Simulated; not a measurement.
# Which transitions make the dielectric constant of PbI₂?

PbI₂, trigonal, space group P3̄m1 (No. 164), a = 4.555 Å and c = 6.977 Å. The program computed the response with PBE, for independent particles, on a mesh of 9 × 9 × 4 k-points, with Gaussian lines of 0.17 eV full width. The field points across the optic axis.

By the Kramers–Kronig relation, ε₂ at all energies fixes ε₁ at zero, which with the ions held still is ε∞.

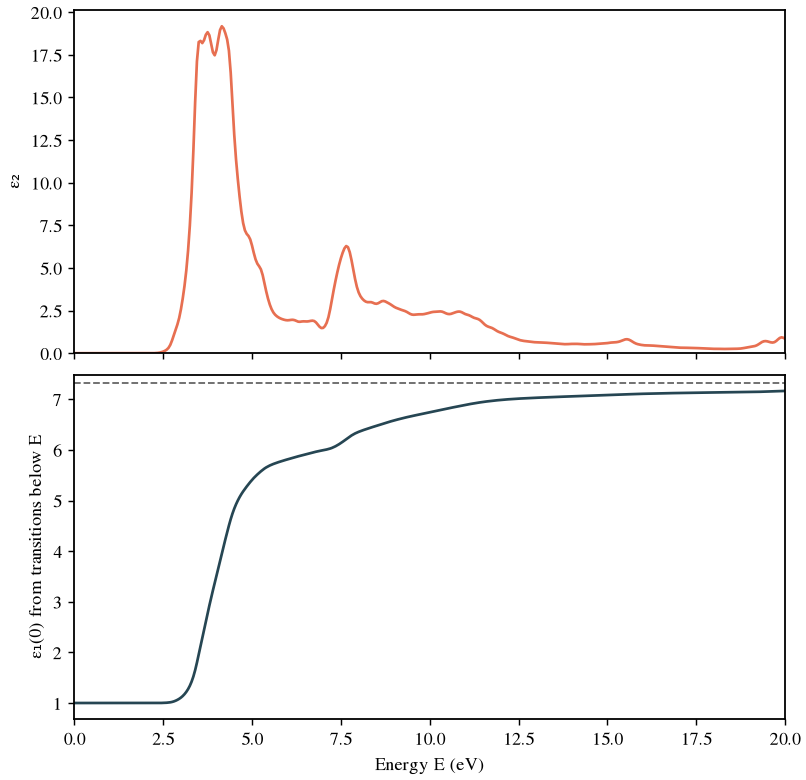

The lower curve adds up the transitions by ε₁(0) = 1 + (2/π) ∫ ε₂(E)/E dE, from zero to the energy on the axis. The dashed line marks where the run's own curve of ε₁ starts, 7.32. Half of what exceeds 1 is reached at 4.2 eV; transitions above 8 eV add 0.97. The integral ends at 7.16, so a small part comes from transitions beyond the plot. Weighted with E instead of 1/E, the same integral counts electrons: up to 20 eV it comes to 19.1 electrons for each PbI₂.

Without local fields ε∞ as a rule comes out larger than with them. Excitons are missing, so measured absorption is stronger near its onset. PBE as a rule gives too small a gap, while the missing spin–orbit coupling, sizeable for Pb and I, as a rule widens it.

Run time: 54 s on 4 threads of Intel Xeon Platinum 8488C (Sapphire Rapids), shared host (SCF and optical response, PBE, PbI2, 3 atoms, k-mesh 6×6×4, cutoff 420 eV, dense mesh 9×9×4).
